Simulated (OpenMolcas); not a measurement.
# Rh⁵⁺ among point charges: CASSCF and CASPT2 levels and susceptibility

How does a field of 6 point charges split the states of Rh⁵⁺, and what χT follows?

Method: state-averaged CASSCF and CASPT2, spin-orbit coupling by RASSI with atomic mean-field integrals. Code: OpenMolcas 26.06.

## (1) What is computed

```
Species                           : Rh⁵⁺ (rhodium, Z = 45, 40 electrons)
Basis                             : ANO-RCC-VTZP [7s6p4d2f1g], 68 functions
Scalar Hamiltonian                : DKH2, point nucleus
Inactive shells                   : 1s 2s 2p 3s 3p 3d 4s 4p
Active space                      : 4 electrons in 5 orbitals (4d)
Some configurations of this space : 4d4
Orbitals                          : optimised for each spin and parity, averaged over all roots
```

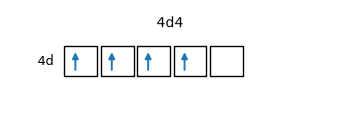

Outer shells as boxes.

The ion sits among 6 point charges of -1.7 e arranged as an octahedron (Oh), 2.42 Å from the ion.

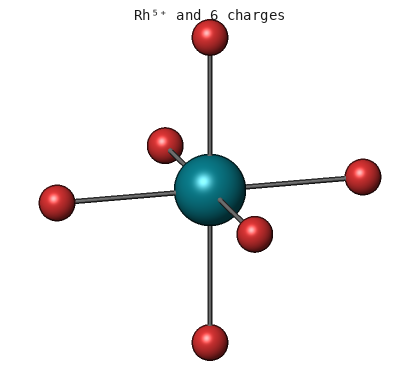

The ion and the point charges (red).

Each step is its own input file, run in one work folder so that later steps find the files of earlier ones. Labels, J, g values, rates, χT and fits are worked out afterwards by a script from the matrices that RASSI stores. The input lists half of the charges; inversion (Group=XYZ) makes the rest.

## (2) One- and two-electron integrals

File a.inp:

```
&GATEWAY
Coord
1

Rh 0.0 0.0 0.0
Basis=ANO-RCC-VTZP
Group=XYZ
NoMove
AngMom=0.0 0.0 0.0
AMFI
XField
3 Angstrom 0
2.420000 0.000000 0.000000 -1.700000
0.000000 2.420000 0.000000 -1.700000
0.000000 0.000000 2.420000 -1.700000
&SEWARD
```

Command:

```bash
$ OMP_NUM_THREADS=1 MOLCAS_MEM=1689 MOLCAS_PROJECT=a pymolcas a.inp > a.log
```

Output:

```text
Basis set label: RH.ANO-RCC...7S6P4D2F1G.

      Electronic valence basis set:
      ------------------
      Associated Effective Charge  45.000000 au
      Associated Actual Charge     45.000000 au
      Nuclear Model: Point charge

      Shell  nPrim  nBasis  Cartesian Spherical Contaminant
         s      21       7        X
         p      18       6        X
         d      13       4                 X
         f       6       2                 X
         g       4       1                 X
                  Relativistic Douglas-Kroll-Hess integrals:
                    - DKH order of Hamiltonian: 2
                    - DKH order of Properties : 0
                  Atomic mean-field integrals
```

## (3) CASSCF: quintets of even parity, 5 roots

File a.inp:

```
&RASSCF
FileOrb=start.orb
Symmetry=1
Spin=5
nActEl=4 0 0
Inactive=9 9
Ras2=5 0
CIRoot=5 5 1
SDav=5
CIMx=300
Iter=120 100
PrWF=0.3
OrbListing=Nothing
MaxOrb=0
>>> COPY $Project.JobIph JOB001
```

start.orb holds the contracted functions of the basis, ordered by shell, or the orbitals of the step before.

Output, cut to the lines that bear on the results:

```text
[...]
      Number of active orbitals                  5
[...]
      Spin quantum number                      2.0
[...]
      Active orbitals                            5   0
[...]
      Number of CSFs                             5
      Number of root(s) required                 5
[...]
      Convergence after  7 iterations
[...]
      Natural orbitals and occupation numbers for root  1
      sym 1:   1.000000   1.000000   0.000000   1.000000   1.000000
      Natural orbitals and occupation numbers for root  2
      sym 1:   1.000000   1.000000   1.000000   1.000000  -0.000000
      Natural orbitals and occupation numbers for root  3
      sym 1:   1.000000   0.000000   1.000000   1.000000   1.000000
::    RASSCF root number  1 Total energy:  -4785.80411997
::    RASSCF root number  2 Total energy:  -4785.80411997
::    RASSCF root number  3 Total energy:  -4785.79593803
::    RASSCF root number  4 Total energy:  -4785.79593803
::    RASSCF root number  5 Total energy:  -4785.79593803
```

## (4) Reference wave functions, triplets of even parity, 45 roots

File a.inp:

```
&RASSCF
FileOrb=start.orb
Symmetry=1
Spin=3
nActEl=4 0 0
Inactive=9 9
Ras2=5 0
CIRoot=45 45 1
SDav=45
CIMx=300
Iter=120 100
PrWF=0.3
OrbListing=Nothing
MaxOrb=0
>>> COPY $Project.JobIph JOB002
```

Output, cut to the lines that bear on the results:

```text
[...]
      Number of active orbitals                  5
[...]
      Spin quantum number                      1.0
[...]
      Active orbitals                            5   0
[...]
      Number of CSFs                            45
      Number of root(s) required                45
[...]
      Convergence after  7 iterations
[...]
      Natural orbitals and occupation numbers for root  1
      sym 1:   1.453973   0.989315   0.233126   0.999127   0.324459
      Natural orbitals and occupation numbers for root  2
      sym 1:   0.993413   0.993291   0.364880   1.449920   0.198496
      Natural orbitals and occupation numbers for root  3
      sym 1:   1.453954   0.989274   0.232849   0.999154   0.324769
::    RASSCF root number  1 Total energy:  -4785.70936343
::    RASSCF root number  2 Total energy:  -4785.70936343
::    RASSCF root number  3 Total energy:  -4785.70936343
[...]
::    RASSCF root number 27 Total energy:  -4785.67928687
::    RASSCF root number 28 Total energy:  -4785.67391886
::    RASSCF root number 29 Total energy:  -4785.67391886
::    RASSCF root number 30 Total energy:  -4785.67391886
```

## (5) CASSCF: singlets of even parity, 50 roots

File a.inp:

```
&RASSCF
FileOrb=start.orb
Symmetry=1
Spin=1
nActEl=4 0 0
Inactive=9 9
Ras2=5 0
CIRoot=50 50 1
SDav=50
CIMx=300
Iter=120 100
PrWF=0.3
OrbListing=Nothing
MaxOrb=0
>>> COPY $Project.JobIph JOB003
```

Output, cut to the lines that bear on the results:

```text
[...]
      Number of active orbitals                  5
[...]
      Spin quantum number                      0.0
[...]
      Active orbitals                            5   0
[...]
      Number of CSFs                            50
      Number of root(s) required                50
[...]
      Convergence after  7 iterations
[...]
      Natural orbitals and occupation numbers for root  1
      sym 1:   1.234585   0.862414   0.269758   1.257429   0.375813
      Natural orbitals and occupation numbers for root  2
      sym 1:   1.001701   1.373871   0.375813   0.978856   0.269758
      Natural orbitals and occupation numbers for root  3
      sym 1:   1.002711   0.992970   0.047243   1.378974   0.578102
::    RASSCF root number  1 Total energy:  -4785.66150097
::    RASSCF root number  2 Total energy:  -4785.66150097
::    RASSCF root number  3 Total energy:  -4785.66102767
[...]
::    RASSCF root number 27 Total energy:  -4785.60683738
::    RASSCF root number 28 Total energy:  -4785.60683738
::    RASSCF root number 29 Total energy:  -4785.58429670
::    RASSCF root number 30 Total energy:  -4785.58429670
```

## (6) State interaction with spin-orbit coupling

File a.inp:

```
&RASSI
NrOfJobIphs=3 5 45 50
1 2 3 4 5
1 2 3 4 5 6 7 8 9 10 11 12 13 14 15 16 17 18 19 20 21 22 23 24 25 26 27
28 29 30 31 32 33 34 35 36 37 38 39 40 41 42 43 44 45
1 2 3 4 5 6 7 8 9 10 11 12 13 14 15 16 17 18 19 20 21 22 23 24 25 26 27
28 29 30 31 32 33 34 35 36 37 38 39 40 41 42 43 44 45 46 47 48 49 50
IphNames
JOB001
JOB002
JOB003
EJob
SpinOrbit
DIPRint=1.0
SOCoupling=1000.0
Subsets=2
Property=9
'ANGMOM' 1 'ANGMOM' 2 'ANGMOM' 3 'MLTPL  1' 1 'MLTPL  1' 2 'MLTPL  1' 3
'AMFI' 1 'AMFI' 2 'AMFI' 3
SOProperty=3
'ANGMOM' 1 'ANGMOM' 2 'ANGMOM' 3
```

Output, cut to the lines that bear on the results:

```text
SPIN-FREE ENERGIES:
  (Shifted by EMIN (a.u.) =      -4785.8041199671)
 SF State       Relative EMIN(au)   Rel lowest level(eV)    D:o, cm**(-1)      L_eff
     1             0.0000000000        0.0000000000              0.0000         2.0
     2             0.0000000000        0.0000000000              0.0000         2.0
     3             0.0081819338        0.2226417610           1795.7269         2.0
     4             0.0081819338        0.2226417610           1795.7269         2.0
     5             0.0081819338        0.2226417610           1795.7269         2.0
     6             0.0947565420        2.5784568638          20796.6571         4.8
     7             0.0947565420        2.5784568638          20796.6571         4.8
     8             0.0947565420        2.5784568638          20796.6571         4.8
     9             0.0979347535        2.6649404031          21494.1939         5.0
    10             0.0979347535        2.6649404031          21494.1939         5.0
[...]
Eigenvalues of complex Hamiltonian:
   -----------------------------------
  (Shifted by EMIN (a.u.) =      -4785.8041199671)
 SO State       Relative EMIN(au)   Rel lowest level(eV)    D:o, cm**(-1)     J-value
     1            -0.0107257263        0.0000000000              0.0000         0.4
     2            -0.0080644938        0.0724158240            584.0730         1.1
     3            -0.0080644938        0.0724158240            584.0730         1.0
     4            -0.0080644938        0.0724158240            584.0730         1.0
     5            -0.0047061825        0.1638001315           1321.1372         1.5
     6            -0.0047061825        0.1638001315           1321.1372         1.9
     7            -0.0034905233        0.1968799030           1587.9435         1.9
     8            -0.0034905233        0.1968799030           1587.9435         2.0
     9            -0.0034905233        0.1968799030           1587.9435         1.7
    10            -0.0010857490        0.2623171443           2115.7305         2.4
    11             0.0043781364        0.4109970405           3314.9147         2.1
[...]
```

These steps took 31 s in all on 1 thread of Arm Neoverse V1, shared host.

Spin-free states, with their symmetry labels:

```csv
state,degeneracy,E (cm-1),free-ion L (%)
5E,2,0,D (100)
5T2,3,1796,D (100)
3T1,3,20797,H (88)
3E,2,21494,H (99)
3T2,3,22469,H (91)
3T1,3,22723,H (80)
3T1,3,24453,P (47)
3A2,1,24707,F (100)
3T2,3,25451,F (86)
3A1,1,26389,G (100)
3T1,3,26867,F (69)
3E,2,27309,G (98)
3T1,3,27398,G (79)
3T2,3,28576,G (95)
1E,2,31301,I (94)
1T2,3,31405,I (87)
1A2,1,32094,I (100)
1T2,3,32977,I (58)
1A1,1,33031,I (70)
1T1,3,33129,I (76)
1T2,3,34104,I (54)
3E,2,34270,D (99)
3T2,3,35072,D (99)
1E,2,35241,G (95)
```

With spin-orbit coupling:

```tsv
E (cm-1)	Degeneracy	Label	2S+1
0.0	1	A1	5
584.1	3	T1	5
1321	2	E	5
1588	3	T2	5
2116	1	A2	5
3315	3	T2	5
3678	3	T1	5
4494	1	A1	5
4750	3	T1	5
4844	2	E	5
5155	3	T2	5
20805	1	A1	3
21451	3	T2	3
21849	2	E	3
22484	3	T1	3
22702	3	T1	3
23344	3	T2	3
23492	2	E	3
23545	1	A1	3
23571	3	T1	3
24292	1	A1	3
24522	3	T1	3
24793	3	T2	3
25050	3	T1	3
```

The table of states holds 24 of 43 computed; the rest, higher up, is left out.

Powder χT (cm³ K/mol): 0.00 at 2 K, 0.01 at 5 K, 0.02 at 10 K, 0.04 at 20 K, 0.10 at 50 K, 0.21 at 100 K, 0.31 at 150 K, 0.42 at 200 K, 0.52 at 250 K, 0.62 at 300 K.

A ligand-field fit to the states below 45000 cm-1 gives 10Dq = 1825 cm-1, B = 1038 cm-1 and C = 4255 cm-1 (C/B = 4.10), with a deviation of 21 cm-1.

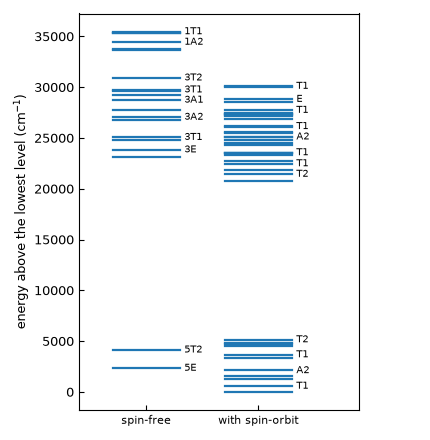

The states in the field without (left) and with (right) spin-orbit coupling.

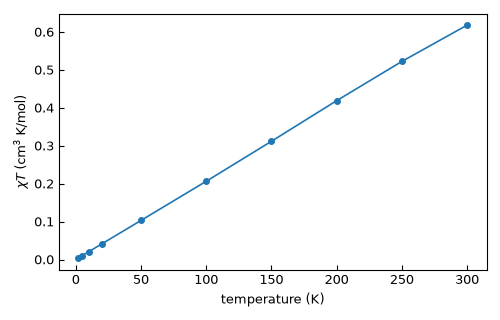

χT against temperature.

[end of part 1 of 2]
